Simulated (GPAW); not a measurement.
# Electron bands of CsH

CsH in the cubic space group Pm3̄m, a = 3.818 Å. The plot shows bands computed with LDA in GPAW (a plane-wave cutoff of 600 eV). Dots are the computed points. Zero is the top of the valence band.

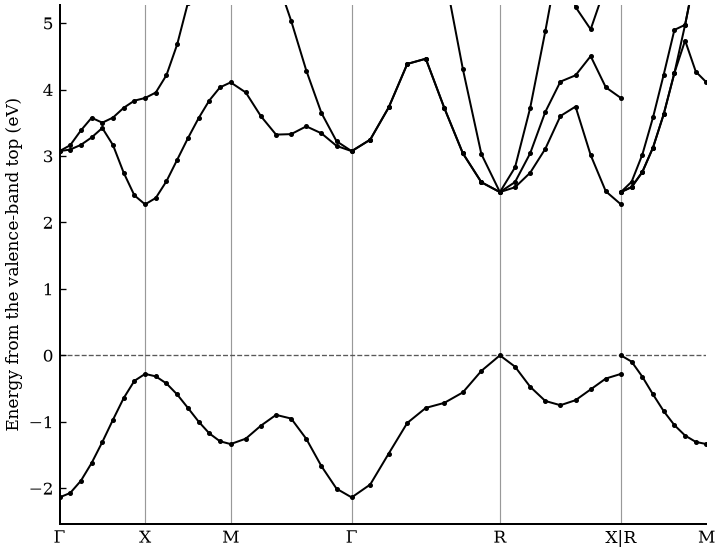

Along this path the valence-band top lies at R and the conduction-band bottom at X. The gap between them is 2.27 eV and indirect; the smallest vertical gap is 2.46 eV, at R. The uppermost valence band stands alone and spans 2.1 eV. LDA as a rule gives too small a gap, so the measured one is probably larger. The run leaves out spin–orbit coupling, which splits some of these bands by up to a few tenths of an eV. The structure is taken as given: this run doesn't tell whether it is the form that the compound takes at room conditions.

```
point  highest filled (eV)  lowest empty (eV)  difference (eV)
    Γ                −2.14               3.07             5.21
    X                −0.28               2.27             2.55
    M                −1.33               4.11             5.44
    R                 0.00               2.46             2.46
```

Measured cost of this study's runs, whether or not they are used above (GPAW, LDA, CsH, 2 atoms, cutoff 600 eV), all on 4 MPI ranks of Arm Neoverse V2, shared host:

| run | k-mesh | wall time |
| --- | --- | --- |
| SCF | 6×6×6 | 3.7 s |
| bands | – | 5.5 s |

Each time is that of one step. Some steps read the files of earlier runs, which need not all be listed here.
